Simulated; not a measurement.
# Br: single-point calculation

System: Br (Cmce, 4 atoms in the cell).
Method: DFT, r2SCAN, plane waves, PAW, no spin polarisation.

The structure derives from an entry of the Crystallography Open Database. Figures and captions count atoms from 1; the log counts them from 0 in places.

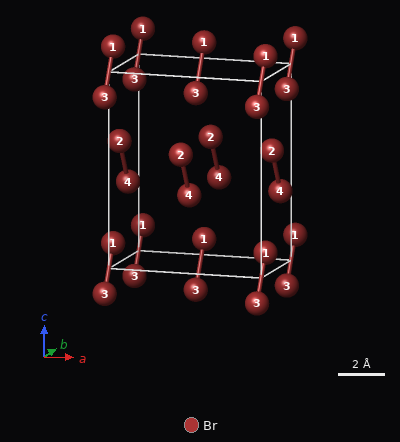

*The structure as given in the input (ball-and-stick view of the cell 2 times as large as that of the calculation, set on its symmetry axes, seen slightly off an axis; atoms are numbered from 1 in the order of the input). An atom can appear more than once, as a periodic image.*

Near neighbours in the periodic cell (some may lie outside the picture): Br has 1 Br at 2.35 Å.

Input
```yaml
crystal:
  lattice:
    - [3.4894322674, -2.1099849581, 0.0]
    - [3.4894322674, 2.1099849581, 0.0]
    - [0.0, 0.0, 8.7321609217]
  atoms:
    - { symbol: Br, position: [0.858461446, 0.141538554, 0.1160672988] }
    - { symbol: Br, position: [0.641538554, 0.358461446, 0.6160672988] }
    - { symbol: Br, position: [0.141538554, 0.858461446, 0.8839327012] }
    - { symbol: Br, position: [0.358461446, 0.641538554, 0.3839327012] }
kpoints:
  mp_grid: { grid: [8, 8, 4] }
hamiltonian:
  xc: r2scan
scf:
  occupations: { method: gaussian, width: 0.02 }
output:
  forces: true
  eigenvalues: true
  stress: true
accuracy: high
```

Run as:
```bash
dft run input.yaml --threads 1 --pin off --max-ram 2560MiB --backend cpu --events-out ev --progress --plain --runs-dir out
```

Log
```
Engine: dft, aarch64-unknown-linux-gnu
Pseudopotentials: kind: paw
Pseudopotential: Br, paw, valence charge 7, recommended cutoff 500 eV (meta_gga), Br.paw
Functional definition: r2SCAN
  parameter k0 = 0.174
  parameter k1 = 0.065
  parameter a1 = 4.9479
  exchange = r2scan_x(k0 = k0, k1 = k1, a1 = a1)
  correlation = r2scan_c
Crystal: 4 atoms, lattice volume = 128.584 Å³
Basis set: ecut = 500 eV, 3301 PW (Γ), exchange–correlation on 180×180×360 points (125 copies of the dense FFT grid, shifted against one another)
Bands: 18, of which v1, the nominal top of the filled ones, is band 14 counted from 1 (13 counted from 0)
Symmetry: 8 space group operations
Space group: Cmce (ITA 64), of the structure as read, at distance tolerance 5.0e-5 Å
k-points: 63 of 256
Non-local potential: Br, projectors of the file, l = 0: 2, l = 1: 2, l = 2: 2
PAW form: soft (Blöchl's): semilocal exchange-correlation on the pseudo side does not see the compensation charge
PAW frozen core: Br, regenerated for the run's functional (the file was generated under x = pbe(κ = 0.804, μ = 0.2195149727645171), c = pbe(β = 0.06672455060314922))
PAW one-centre angular grid: Br, 302 points (default); XC on 160 Gauss nodes
Initial density: superposition of atomic densities (neutral atoms: chi_scale 0, normalization atom), corrected by the library's trained network
Initial wavefunctions: pseudopotential atomic-orbital guess
Functional: x = r2scan, c = r2scan; τ floored in thin density (d = 2e-4 eV/Å³)
SCF iter   1: F=—  HF=-11171.418359 eV  |F-HF|=—  |Δ(HF+E_count)|=         —  Δρ=2.85e-3  dr2=7.11e-3  dr2_τ=3.01e-2  ethr=1.77e-3  ⟨swp⟩=7.0  Hψ=6707  notcnv=0
preconditioner: auto → Resta (q_TF=auto, 2.116 Å⁻¹)  ε∞=3.4  [insulator: Δε(μ)=1.671 eV  Ē_g=11.072 eV  σ=0.020 eV  W_gap=1.00  n_scr=22 (ndim 8)  ℏωp=17.3 eV  f_vac=0.000  D(μ)=0.00/eV (n_scr^D=0)  ε∞_Penn≈3.4]
SCF iter   2: F=—  HF=-11171.431019 eV  |F-HF|=—  |Δ(HF+E_count)|=   1.27e-2  Δρ=1.50e-3  dr2=1.97e-3  dr2_τ=4.61e-5  ethr=2.54e-5  ⟨swp⟩=2.0  Hψ=2738  notcnv=0
SCF iter   3: F=—  HF=-11171.431336 eV  |F-HF|=—  |Δ(HF+E_count)|=   3.17e-4  Δρ=1.69e-4  dr2=3.09e-5  dr2_τ=3.66e-6  ethr=7.03e-6  ⟨swp⟩=3.0  Hψ=2259  notcnv=0
SCF iter   4: F=—  HF=-11171.431396 eV  |F-HF|=—  |Δ(HF+E_count)|=   5.96e-5  Δρ=5.19e-5  dr2=3.22e-6  dr2_τ=2.21e-7  ethr=1.10e-7  ⟨swp⟩=2.0  Hψ=1929  notcnv=0
iter 5 did not close the SCF: its close was put off for the readings that it lacked (scf_convergence_deferred on its scf_iter line)
SCF iter   5: F=-11171.431399 eV  HF=-11171.431399 eV  |F-HF|=5.38e-8  |Δ(HF+E_count)|=   3.16e-6  Δρ=8.14e-6  dr2=8.23e-8  dr2_τ=7.91e-9  ethr=1.15e-8  ⟨swp⟩=2.0  Hψ=1796  notcnv=0
iter 6 met the thresholds in force, and the SCF goes on for the forces or the stress (scf.convergence.dr2_threshold)
SCF iter   6: F=-11171.431399 eV  HF=-11171.431399 eV  |F-HF|=3.35e-9  |Δ(HF+E_count)|=   6.34e-8  Δρ=1.68e-6  dr2=5.63e-9  dr2_τ=6.71e-10  ethr=2.94e-10  ⟨swp⟩=3.0  Hψ=5013  notcnv=0
SCF iter   7: F=—  HF=-11171.431399 eV  |F-HF|=—  |Δ(HF+E_count)|=   4.15e-9  Δρ=3.84e-7  dr2=2.88e-10  dr2_τ=1.15e-11  ethr=2.01e-11  ⟨swp⟩=2.0  Hψ=1706  notcnv=0
SCF iter   8: F=-11171.431399 eV  HF=-11171.431399 eV  |F-HF|=7.28e-12  |Δ(HF+E_count)|=  2.51e-10  Δρ=7.94e-8  dr2=7.02e-12  dr2_τ=5.15e-13  ethr=1.00e-12  ⟨swp⟩=5.0  Hψ=4912  notcnv=0
SCF 1 converged in 8 iterations: F = -11171.431399 eV  dr2 = 7.02e-12
  greatest PAW one-centre occupation: 0.924 electrons in one spin orbital (limit 2), on the Br atom at site 3 (counted from 0), in its partial waves of l = 0
SCF converged after 8 iterations
Free energy (F): -11171.431399 eV
Harris-Foulkes:  -11171.431399 eV  (|F-HF|=7.28e-12)
Internal energy: -11171.431399 eV  (E = F + TS)
E sigma→0 (E₀):  -11171.431399 eV
Fermi energy:    2.595701 eV
--- Per-component energies (eV) ---
  E_band       = -114.789745
  E_kinetic    = 528.449568
  E_local      = -899.342194  (includes V_loc(G=0)·N_el)
  E_nonlocal   = 279.650706
  E_hartree    = 223.794628
  E_xc         = -996.243138
  E_vxc        = -449.602872  (∫ρ·V_xc dr)
  E_paw        = -9082.386764  (= ΣΔE_a)
  E_vpaw       = -44.377440  (= ΣTr[D̂ρ^β])
  E_aug_tail   = -0.000000  (compensation charges beyond the density's cutoff)
  E_vtau       = 22.843238  (kinetic-family band-sum trace: ∫τ·v_τ [+ j·A + Jᵃ·Aᵃ] dr)
  E_ewald      = -1224.721430
  E_core_change = -0.632775  (= ΣΔE_core)
  E_smearing   = -0.000000  (= −TS)
  E_closure    = 0.000000  (closes the sum)
  Σ components = -11171.431399   (vs F -11171.431399, Δ=0.00e0)
--- Forces (eV/Å), atoms counted from 1 ---
  atom   1  Br    -0.00000000     0.00115215     0.00463737
  atom   2  Br     0.00000000    -0.00115215     0.00463737
  atom   3  Br     0.00000000    -0.00115215    -0.00463737
  atom   4  Br    -0.00000000     0.00115215    -0.00463737
  max |Σ_I F_I| component: 6.94e-18 eV/Å
--- Stress (GPa, compression-positive) ---
        0.260823       0.000000       0.000000
        0.000000       0.266311       0.000000
        0.000000       0.000000       0.267593
  P = ⅓ Tr σ = 0.2649 GPa (2.649 kbar)
--- Band table (eV; the first three rows and the last of 63) ---
  k-point 0: bands = ["-14.7587", "-14.2150", "-12.2570", "-11.1699", "-3.5320", "-2.0094", "-0.4435", "-0.2369", "-0.1630", "0.1360", "0.4936", "1.2461", "1.4200", "1.7576", "3.4338", "4.4626", "8.2946", "8.9206"]
  k-point 1: bands = ["-14.6974", "-14.3216", "-12.0785", "-11.3197", "-3.3436", "-2.3068", "-0.3358", "-0.1263", "-0.0067", "0.0828", "0.4114", "1.0872", "1.4791", "1.7156", "3.5286", "4.2458", "8.4994", "8.9935"]
  k-point 2: bands = ["-14.5302", "-14.5302", "-11.6867", "-11.6867", "-2.8665", "-2.8665", "-0.0694", "-0.0694", "-0.0296", "-0.0296", "0.6825", "0.6825", "1.6055", "1.6055", "3.8304", "3.8304", "8.8684", "8.8684"]
  k-point 62: bands = ["-14.3271", "-14.3271", "-11.5714", "-11.5714", "-2.8307", "-2.8307", "-1.8204", "-1.8204", "-0.3493", "-0.3493", "0.5560", "0.5560", "0.7973", "0.7973", "3.7459", "3.7459", "10.2462", "10.2462"]
```

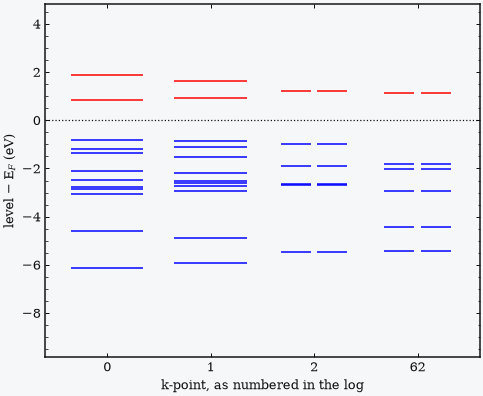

*Kohn–Sham levels near the Fermi level (dotted) at the few k-points that the log prints; levels within 0.02 eV of each other stand side by side.*

Among these points the highest filled and lowest empty levels are 1.68 eV apart, which is the gap on the mesh.

Key numbers

```tsv
quantity	value
outcome	converged
space group (tolerance 0.01 Å)	Cmce (64)
electrons treated	28
free energy	−11171.4314 eV
Fermi energy	2.596 eV
gap on the k-point mesh	1.68 eV
pressure	0.26 GPa
largest force (length of the vector)	0.005 eV/Å
hardware	1 thread of Arm Neoverse V2, 24 GiB of memory available, shared host
wall time	23 s
peak memory	1.2 GiB
```

Settings chosen away from the usual ones: accuracy set to high; basis.ecutwfc removed.
